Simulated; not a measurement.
# Capture of a hole: H_F in BaF₂

H on an F site (H_F) in BaF₂ (Fm3̄m), in a supercell of 54 atoms. It takes up a hole and goes from charge 0 to +1, without light: the energy goes into the lattice (PBE curves).

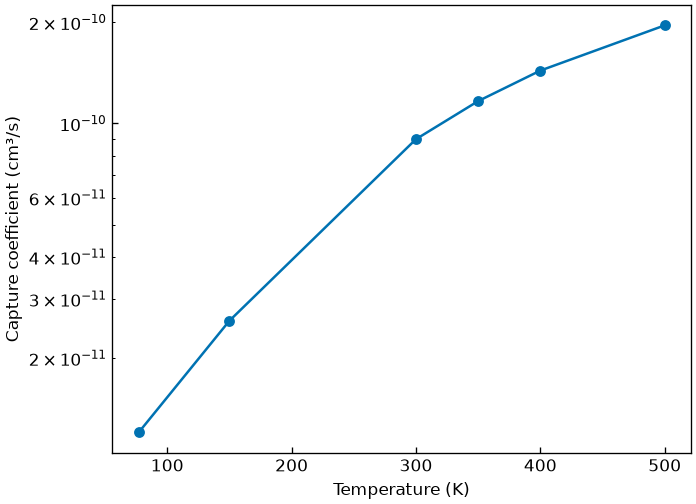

At 300 K the coefficient is 9.0 × 10⁻¹¹ cm³/s. With 1 × 10¹⁷ such defects per cm³ a free hole would last about 1.1 × 10⁻⁷ s if nothing else caught it; capture with light isn't counted. From 77 to 500 K it changes by a factor of 16, upwards, as is usual for capture by vibrations. The rate allows for one effective coordinate of the defect and for a long-range polar vibration of the host, which can carry much of it. In PBE each capture sets 1.89 eV free, which goes into vibrations; as the gap is too small there, the true figure may well be larger. Such rates depend exponentially on the curves, so errors of a power of ten or more are common, and a semilocal functional misplaces the level.

Values given without a source come from calculations.

Wall times in the study that this comes from, which may hold more runs than are used here, all on 4 threads of Arm Neoverse N1, shared host:

| run | level | formula | atoms | charge | k-mesh | cutoff | runs | wall time |
| --- | --- | --- | --- | --- | --- | --- | --- | --- |
| relaxation of atoms | PBE | Ba18HF35 | 54 | 0 | 1×1×1 | 420 eV | 1 | 69 s |
| relaxation of atoms | PBE, spin-polarised | Ba18HF35 | 54 | +1 | 1×1×1 | 420 eV | 1 | 3.1 min |
| relaxation of atoms | PBE | BaF2 | 3 | 0 | 2×3×3 | 420 eV | 1 | 1.3 s |
| SCF, from a saved state | PBE | Ba18HF35 | 54 | 0 | 1×1×1 | 420 eV | 11 | 7.8 to 22 s each |
| SCF and fields at the nuclei, from a saved state | PBE, spin-polarised | Ba18HF35 | 54 | +1 | 1×1×1 | 420 eV | 1 | 32 s |
| SCF and bands | PBE | BaF2 | 3 | 0 | 2×3×3 | 420 eV | 1 | 4.8 s |
| phonons of some atoms, from a saved state | PBE | Ba18HF35 | 54 | 0 | 1×1×1 | 420 eV | 1 | 6.8 min |
| phonons of some atoms, from a saved state | PBE, spin-polarised | Ba18HF35 | 54 | +1 | 1×1×1 | 420 eV | 1 | 10 min |
| SCF, from a saved state | PBE, spin-polarised | Ba18HF35 | 54 | +1 | 1×1×1 | 420 eV | 9 | 15 to 66 s each |
| SCF | PBE | Ba18HF35 | 54 | 0 | 1×1×1 | 820 eV | 1 | 95 s |
| SCF, from a saved state | PBE | Ba18HF35 | 54 | 0 | 1×1×1 | 820 eV | 4 | 76 to 80 s each |
| SCF and bands | PBE | BaF2 | 3 | 0 | 8×8×8 | 420 eV | 1 | 2.4 s |
| SCF and states at listed k-points, from a saved state | PBE | BaF2 | 3 | 0 | 8×8×8 | 420 eV | 1 | 0.96 s |
| capture-carriers (post-processing) | PBE | Ba18HF35 | 54 | +1 | – | – | 1 | 1.3 s |

Each time is that of one step. Some steps read the files of earlier runs, which need not all be listed here.
